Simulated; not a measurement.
# BS (doublet): trial inputs and their diagnosis

2 inputs are run for BS (doublet) as typed; the log has to tell whether the result can be used and what must change.

Method: the settings change from run to run; program: unnamed code, Gaussian basis.

19 further runs of the same task are left out: 9 that didn't finish, 10 set aside as unsound or not needed.

### Step 1. What is computed

The geometry is a PBE0/def2-TZVP stationary point (not a proven minimum).

2 atoms, charge 0, spin multiplicity 2.

Atoms are counted from 1 here; the program's logs count them from 0.

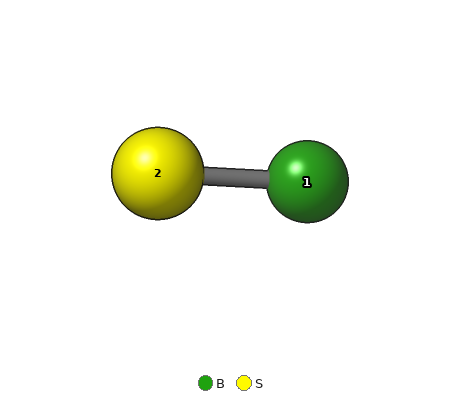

The structure; boron green, sulfur yellow; atoms are numbered from 1 in the order of the file.

### Step 2. Try 1

in.yaml

```yaml
crystal:
  periodic: [false, false, false]
  atoms:
    - {symbol: B, position_ang: [0.000000, 0.000000, 0.000000]}
    - {symbol: S, position_ang: [0.000000, 0.000000, 1.607700]}
basis:
  gaussian: {orbitals: 6-31G}
magnetization: {spin_polarized: false, initial_magnetization: 1}
correlation: {method: fic_mrcisd_q_relaxed, electrons: all, active_space: {window: {electrons: 3, orbitals: 2}, states: [{multiplicity: 2, weights: [1, 1, 1, 0.5]}]}}
scf: {lower_state_search: off}
```

The run is started by

```console
$ dft run in.yaml --threads 1 --pin off --events-out ev --progress --plain --max-ram 2393MiB
```

Log:

```text
Functional definition: HF
  name "HF"
  cite "Fock, Z. Phys. 61, 126 (1930) doi:10.1007/BF01340294"
  parent pbe
  exchange = exact_x
  correlation = 0
these checks for a lower state are left out or cut short: stability, starts, cluster_reference, orbital_swaps, neighbouring_geometries, increment
446 factors; integrals over basis functions are off by at most 4.1e-8 eV
mean field evaluation 1: about -11484.1139 eV, gradient 1.6e1 eV
mean field evaluation 2: about -11484.1888 eV, gradient 1.6e1 eV
mean field evaluation 4: about -11485.8641 eV, gradient 2.7e0 eV
mean field evaluation 8: about -11485.9859 eV, gradient 2.8e-1 eV
mean field evaluation 16: about -11485.9867 eV, gradient 2.2e-6 eV
mean field -11485.98668166 eV, -422.1022250698 hartree, gradient 2.2e-6 eV, S^2 0.750000; 0 other end points of the search recorded, 0 dependent functions left out
reference -11485.98668166 eV, -422.1022250698 hartree; 11, 10 occupied and 11, 12 virtual orbitals, 446 factors
Error: 4 states are sought, and the space of determinants holds 2 states of this symmetry and spin
```

Run time: 0.18 s. Hardware: 1 thread of Arm Neoverse V1, shared host.

Diagnosis: The run stopped with an error. It says: «4 states are sought, and the space of determinants holds 2 states of this symmetry and spin». Cure: ask for fewer states or enlarge the space.

### Step 3. Try 2

in.yaml

```yaml
crystal:
  periodic: [false, false, false]
  atoms:
    - {symbol: B, position_ang: [0.000000, 0.000000, 0.000000]}
    - {symbol: S, position_ang: [0.000000, 0.000000, 1.607700]}
basis:
  gaussian: {orbitals: STO-3G}
magnetization: {spin_polarized: false, initial_magnetization: 1}
correlation: {method: sc_nevpt2, electrons: outside_noble_gas, active_space: {window: {electrons: 2, orbitals: 1}}}
scf: {lower_state_search: off}
```

Same command.

Log:

```text
Functional definition: HF
  name "HF"
  cite "Fock, Z. Phys. 61, 126 (1930) doi:10.1007/BF01340294"
  parent pbe
  exchange = exact_x
  correlation = 0
these checks for a lower state are left out or cut short: stability, starts, cluster_reference, orbital_swaps, neighbouring_geometries, increment
157 factors; integrals over basis functions are off by at most 4.1e-5 eV
mean field evaluation 1: about -11357.2536 eV, gradient 1.9e1 eV
mean field evaluation 2: about -11357.2626 eV, gradient 1.9e1 eV
mean field evaluation 4: about -11359.4619 eV, gradient 2.7e0 eV
mean field evaluation 8: about -11359.6131 eV, gradient 1.6e-4 eV
mean field -11359.61198189 eV, -417.4580405127 hartree, gradient 7.6e-6 eV, S^2 0.750000; 0 other end points of the search recorded, 0 dependent functions left out
reference -11359.61198189 eV, -417.4580405127 hartree; 11, 10 occupied and 3, 4 virtual orbitals, 157 factors
Error: 2 electrons in 1 orbitals form no window around the highest filled level of the reference
```

It took 0.06 s on 1 thread of Arm Neoverse V1, shared host.

**Diagnosis.** The run stopped with an error. The active window can't be built from these electrons and orbitals. Cure: choose counts that fit the spin, the electrons and the basis.

### Step 4. How the runs ended

```csv
try,level,ended,cause,time
1,"MRCISD+Q(relaxed)(3,2)/6-31G",stopped by an error,"4 states are sought, and the space of determinants holds 2 states of this symmetry and spin",0.18 s
2,"NEVPT2(2,1)/STO-3G",stopped by an error,the active window can't be built from these electrons and orbitals,0.06 s
```

2 stopped by an error.
